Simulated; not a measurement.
# Ta3Au: a Ta atom hops into a vacancy

One Ta atom is taken out of one cell of Ta3Au. How high is the barrier for its neighbour Ta4, 3.17 Å away, to move into the hole? The program relaxes both ends, then the band.

Method: DFT PBE, plane waves, PAW, scalar-relativistic, no spin polarisation.

## (1) Starting point

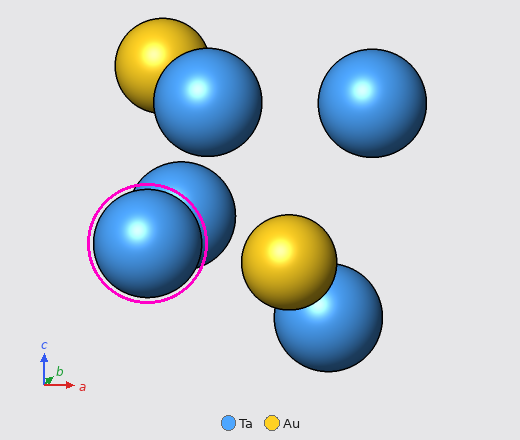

Start, viewed slightly off an axis; tantalum blue, gold amber. Each atom of the cell is drawn once, at one copy chosen for all pictures, so bonds across the cell's faces may be missing. Ringed: Ta4.

The empty site lies at (5.22, 2.60, 1.30) Å, and Ta4 starts at (2.64, 1.28, 0.01) Å. All atoms were shaken by about 0.02 Å to break the symmetry.

Coordinates:

```cif
data_structure
_symmetry_space_group_name_H-M 'P 1'
_symmetry_Int_Tables_number 1
_cell_length_a 5.2186
_cell_length_b 5.2186
_cell_length_c 5.2186
_cell_angle_alpha 90.000
_cell_angle_beta 90.000
_cell_angle_gamma 90.000
_cell_volume 142.12
loop_
_atom_site_label
_atom_site_type_symbol
_atom_site_fract_x
_atom_site_fract_y
_atom_site_fract_z
_atom_site_occupancy
Ta1 Ta 0.25150 0.99981 0.50199 1
Ta2 Ta 0.49812 0.75681 0.99595 1
Ta3 Ta 0.74609 0.99541 0.48621 1
Ta4 Ta 0.50635 0.24471 0.00215 1
Ta5 Ta 0.00651 0.50018 0.75020 1
Au1 Au 0.99733 0.99155 0.00777 1
Au2 Au 0.49539 0.50702 0.49796 1
```

## (2) Relaxing the ends and the band

crystal.atoms is the first end and neb.final_atoms the second, which differs in Ta4 alone.

Contents of input.yaml:

```yaml
crystal:
  lattice:
    - [5.218593, 0.0, 0.0]
    - [0.0, 5.218593, 0.0]
    - [0.0, 0.0, 5.218593]
  atoms:
    - { symbol: Ta, position: [0.25150309, -0.00019151, 0.50199309] }
    - { symbol: Ta, position: [0.49812059, 0.75681032, -0.00404936] }
    - { symbol: Ta, position: [0.74609331, -0.00459486, 0.48620636] }
    - { symbol: Ta, position: [0.50635287, 0.24471497, 0.00214509] }
    - { symbol: Ta, position: [0.0065067, 0.50017845, 0.75019613] }
    - { symbol: Au, position: [-0.00266594, -0.00844619, 0.00777099] }
    - { symbol: Au, position: [0.49539377, 0.50702002, 0.49796153] }
kpoints:
  mp_grid: { grid: [3, 3, 3] }
magnetization:
  spin_polarized: false
scf:
  occupations: { method: fermi_dirac, width: 0.05 }
hamiltonian:
  pseudopotentials: { kind: paw }
  xc: pbe
basis:
  ecutwfc: 420
neb:
  images: 3
  relax_end_points: true
  climbing: true
  f_tol: 0.1
  max_iterations: 40
  order_check: false
  final_atoms:
    - { symbol: Ta, position: [0.25150309, -0.00019151, 0.50199309] }
    - { symbol: Ta, position: [0.49812059, 0.75681032, -0.00404936] }
    - { symbol: Ta, position: [0.74609331, -0.00459486, 0.48620636] }
    - { symbol: Ta, position: [1.00060913, 0.49843947, 0.24870881] }
    - { symbol: Ta, position: [0.0065067, 0.50017845, 0.75019613] }
    - { symbol: Au, position: [-0.00266594, -0.00844619, 0.00777099] }
    - { symbol: Au, position: [0.49539377, 0.50702002, 0.49796153] }
```

Run with:

```
$ dft run input.yaml --threads 4 --pin off --max-ram 8192MiB --backend cpu --events-out ev --progress --plain --runs-dir out
```

The program printed (excerpt; [...] marks lines left out):

```text
Warning: neb: disabling space-group detection — the band's intermediate images generally break the endpoint symmetry, so no spatial operation reduces the k-mesh or symmetrises the density, except that a semilocal band can use its path's symmetry ahead of convergence; time reversal is [...]
Warning: RAYON_NUM_THREADS=4 ignored (pool sized by the plan → 4); use --threads N
[...]
Pseudopotentials: kind: paw
Pseudopotential: Ta, paw, valence charge 13, recommended cutoff 420 eV (normal), Ta.paw
Pseudopotential: Au, paw, valence charge 19, recommended cutoff 420 eV (normal), Au.paw
Functional definition: PBE
[...]
parallel-image band execution: 3 concurrent image workers
NEB image 0
Crystal: 7 atoms, lattice volume = 142.122 Å³
Basis set: ecut = 420 eV, 2801 PW (Γ), exchange–correlation on 72×72×72 points (8 copies of the dense FFT grid, shifted against one another)
Bands: 62, of which v1, the nominal top of the filled ones, is band 52 counted from 1 (51 counted from 0)
Symmetry: 1 space group operations
k-points: 14 of 27 (time reversal used)
[...]
SCF iter   1: F=—  HF=-75958.134985 eV  |F-HF|=—  |Δ(HF+E_count)|=         —  Δρ=6.99e-3  dr2=8.95e-2  ethr=1.77e-3  ⟨swp⟩=5.6  Hψ=2937  notcnv=0  defer=3
[...]
NSCF: frozen V_eff on 14 k-points
NEB image 4
[...]
NSCF: frozen V_eff on 14 k-points
NEB end point (image 0): max|allowed force component| = 8.683e-1 eV/Å (the criterion of neb.relax_end_points is 2.000e-2)
NEB end point (image 4): max|allowed force component| = 1.228e0 eV/Å (the criterion of neb.relax_end_points is 2.000e-2)
NEB image 0, for its relaxation
[...]
NEB image 0, for its relaxation
[...]
NEB image 0, for its relaxation
[...]
NEB image 0, for its relaxation
[...]
NEB image 0
[...]
NSCF: frozen V_eff on 14 k-points
NEB end point (image 0): relaxed in 28 SCF iterations, 0.126595 eV lower, largest move of an atom 0.104 Å; not tested for a saddle point
NEB image 4, for its relaxation
[...]
SCF iter   1: F=—  HF=-75958.006303 eV  |F-HF|=—  |Δ(HF+E_count)|=         —  Δρ=2.31e-6  dr2=5.37e-9  ethr=5.21e-12  ⟨swp⟩=1.6  Hψ=3120  notcnv=0
```

## (3) The output, continued

Output, continued (excerpt; [...] marks lines left out):

```text
[...]
SCF iter   2: F=-75958.006383 eV  HF=-75958.006383 eV  |F-HF|=2.66e-9  |Δ(HF+E_count)|=   7.93e-5  Δρ=1.49e-6  dr2=3.52e-9  ethr=5.21e-12  ⟨swp⟩=4.0  Hψ=2685  notcnv=0
[...]
NEB image 4, for its relaxation
[...]
NEB image 4, for its relaxation
[...]
NEB image 4, for its relaxation
[...]
NEB image 4, for its relaxation
[...]
NEB image 4
[...]
NSCF: frozen V_eff on 14 k-points
NEB end point (image 4): relaxed in 36 SCF iterations, 0.244956 eV lower, largest move of an atom 0.149 Å; not tested for a saddle point
NEB image 1
[...]
NEB image 2
[...]
NEB image 3
[...]
NEB iter   1: max|band force component| = 3.652e0 eV/Å  barrier→ = 4.3233 eV  barrier← = 4.3233 eV  Δτ_max = 0.2000 Å  (46 SCF iters)
NEB image 1
[...]
NEB image 2
[...]
NEB image 3
[...]
SCF iter   3: F=—  HF=-75956.705292 eV  |F-HF|=—  |Δ(HF+E_count)|=   1.77e-1  Δρ=2.26e-3  dr2=1.03e-2  ethr=9.63e-4  ⟨swp⟩=3.0  Hψ=1214  notcnv=0  defer=24
```

## (4) The output, continued

The log, continued (excerpt; [...] marks lines left out):

```text
SCF iter   4: F=—  HF=-75956.704664 eV  |F-HF|=—  |Δ(HF+E_count)|=   6.28e-4  Δρ=6.25e-4  dr2=1.06e-3  ethr=9.98e-6  ⟨swp⟩=2.0  Hψ=1180  notcnv=0  defer=24
[...]
NEB iter   2: max|band force component| = 1.121e0 eV/Å  barrier→ = 2.8473 eV  barrier← = 2.8473 eV  Δτ_max = 0.1982 Å  (26 SCF iters)
[...]
NEB iter   5: max|band force component| = 1.003e-1 eV/Å  barrier→ = 2.2195 eV  barrier← = 2.2195 eV  CI = image 2  Δτ_max = 0.0177 Å  (22 SCF iters)
[...]
NEB iter   6: max|band force component| = 5.617e-2 eV/Å  barrier→ = 2.2159 eV  barrier← = 2.2160 eV  CI = image 2  Δτ_max = 0.0000 Å  (19 SCF iters)
SCF converged after 7 iterations
Free energy (F): -75956.035377 eV
[...]
E sigma→0 (E₀):  -75956.011283 eV
Entropy (-TS):   -0.048188 eV (-6.884 meV/atom)
Fermi energy:    16.822789 eV
[...]
--- Forces (eV/Å), atoms counted from 1 ---
[...]
      1    0.8657      1.252763                          3.772e-2
  *   2    1.7310      2.215948                          5.617e-2
      3    2.5964      1.253286                          3.761e-2
      4    3.4620     -0.000014                                 —
  climbing-image geometry (image 2):
  cell:  # Å, volume = 142.1217 Å³
    - [5.218593, 0.0, 0.0]
    - [0.0, 5.218593, 0.0]
    - [0.0, 0.0, 5.218593]
  atoms:
    - { symbol: Ta, position: [0.24979029784717646, 0.0014708798853416782, 0.4967577969544387] }
    - { symbol: Ta, position: [0.5336516041386361, 0.817235256491696, -0.0017213138958827776] }
    - { symbol: Ta, position: [0.7497938041430833, -0.01592073842545853, 0.5141429954444778] }
    - { symbol: Ta, position: [0.7497371216597027, 0.3524821133388557, 0.14580259761786324] }
    - { symbol: Ta, position: [-0.03409454943785673, 0.49995704878182756, 0.6810707523934214] }
    - { symbol: Au, position: [0.04622905491494644, -0.03497878329519356, -0.0038751234317952795] }
    - { symbol: Au, position: [0.45332518673431194, 0.5021076732229316, 0.5333279849174769] }
```

Wall time 2 min (4 threads of Arm Neoverse V1, shared host); peak memory 0.88 GiB.

## (5) The band, image by image

The 3 inner images lie between the fixed ends 0 and 4. Energy is taken from image 0, and the path length is the program's own coordinate along the band.

```
image  path (Å)  energy (eV)    Ta4 x y z (Å)  band force (eV/Å)
    0     0.000       0.0000  2.61 1.29 -0.03                  -
    1     0.866       1.2528   3.22 1.52 0.32              0.038
   2*     1.731       2.2159   3.91 1.84 0.76              0.056
    3     2.596       1.2533   4.61 2.28 1.08              0.038
    4     3.462       0.0000   5.22 2.63 1.31                  -
```

The star marks the climbing image.

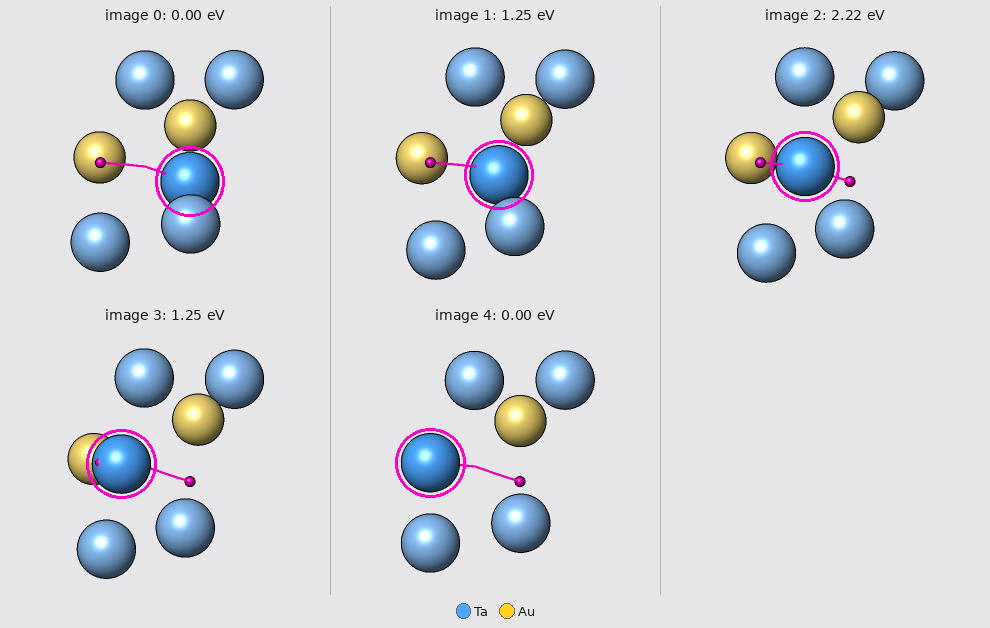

Snapshots along the band, viewed from a free direction. Ringed: Ta4. The magenta line is the track of the ringed atom over the whole band, with dots at its ends. Each atom of the cell is drawn once, at one copy chosen for all pictures, so bonds across the cell's faces may be missing; the others are paled.

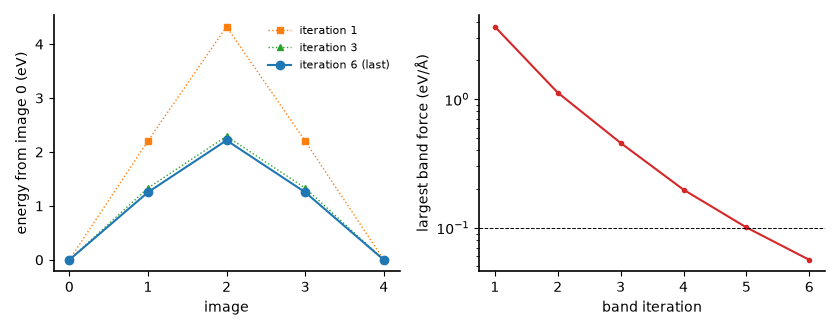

Left: energy of each image for early iterations and the last one (lines only join the points; early values far above the last band run off the scale). Right: the largest band force by iteration, with the threshold dashed.

The top of the band by iteration:

```
iteration  highest image above image 0 (eV)  largest band force (eV/Å)
        1                            4.3233                      3.652
        2                            2.8473                      1.121
        3                            2.2914                      0.456
        4                            2.2351                      0.197
        5                            2.2195                      0.100
        6                            2.2159                      0.056
```

Positions of all images (Å):

```xyz
7
Lattice="5.219 0.000 0.000 0.000 5.219 0.000 0.000 0.000 5.219" Properties=species:S:1:pos:R:3 pbc="T T T" image=0 dE=0.0000
Ta    1.317   -0.003    2.623
Ta    2.609    3.923   -0.026
Ta    3.904   -0.004    2.623
Ta    2.610    1.291   -0.026
Ta    0.002    2.605    3.908
Au    0.000   -0.004    0.091
Au    2.611    2.606    2.507
7
Lattice="5.219 0.000 0.000 0.000 5.219 0.000 0.000 0.000 5.219" Properties=species:S:1:pos:R:3 pbc="T T T" image=1 dE=1.2528
Ta    1.297   -0.026    2.629
Ta    2.782    4.145    0.007
Ta    3.901   -0.043    2.700
Ta    3.220    1.521    0.319
Ta   -0.161    2.633    3.665
Au    0.225   -0.081    0.027
Au    2.434    2.596    2.677
7
Lattice="5.219 0.000 0.000 0.000 5.219 0.000 0.000 0.000 5.219" Properties=species:S:1:pos:R:3 pbc="T T T" image=2 dE=2.2159
Ta    1.304    0.008    2.592
Ta    2.785    4.265   -0.009
Ta    3.913   -0.083    2.683
Ta    3.913    1.839    0.761
Ta   -0.178    2.609    3.554
Au    0.241   -0.183   -0.020
Au    2.366    2.620    2.783
7
Lattice="5.219 0.000 0.000 0.000 5.219 0.000 0.000 0.000 5.219" Properties=species:S:1:pos:R:3 pbc="T T T" image=3 dE=1.2533
Ta    1.310   -0.027    2.625
Ta    2.768    4.155   -0.034
Ta    3.925   -0.099    2.641
Ta    4.605    2.283    1.078
Ta   -0.176    2.595    3.673
Au    0.173   -0.075    0.003
Au    2.382    2.575    2.680
7
Lattice="5.219 0.000 0.000 0.000 5.219 0.000 0.000 0.000 5.219" Properties=species:S:1:pos:R:3 pbc="T T T" image=4 dE=0.0000
Ta    1.290   -0.020    2.601
Ta    2.606    3.913   -0.008
Ta    3.921   -0.020    2.601
Ta    5.216    2.628    1.307
Ta   -0.003    2.628    3.894
Au   -0.004    0.096   -0.009
Au    2.606    2.512    2.601
```

## (6) What came out

| quantity | value |
| --- | --- |
| relaxation of the ends | 0.127 eV lower, moves up to 0.10 Å; 0.245 eV lower, moves up to 0.15 Å |
| barrier forwards | 2.22 eV |
| barrier backwards | 2.22 eV |
| second end relative to first | 0.000 eV |
| highest image | 2 of 0 to 4, climbing |
| band iterations | 6 |

What this shows: The barrier from the first end is 2.22 eV, 86 times kT at 300 K, which at an assumed attempt frequency of 10^13 s⁻¹ means a rate near 10^-24 s⁻¹. The ends differ by 1 meV at most. The input switches the test of curvatures off, so the top was not shown to be a first-order saddle. This hop goes past the nearest neighbours of the empty site; the shorter hop wasn't run and can have a lower barrier. In 7 atoms the vacancy feels its images, and neither cell size nor mesh was tested.
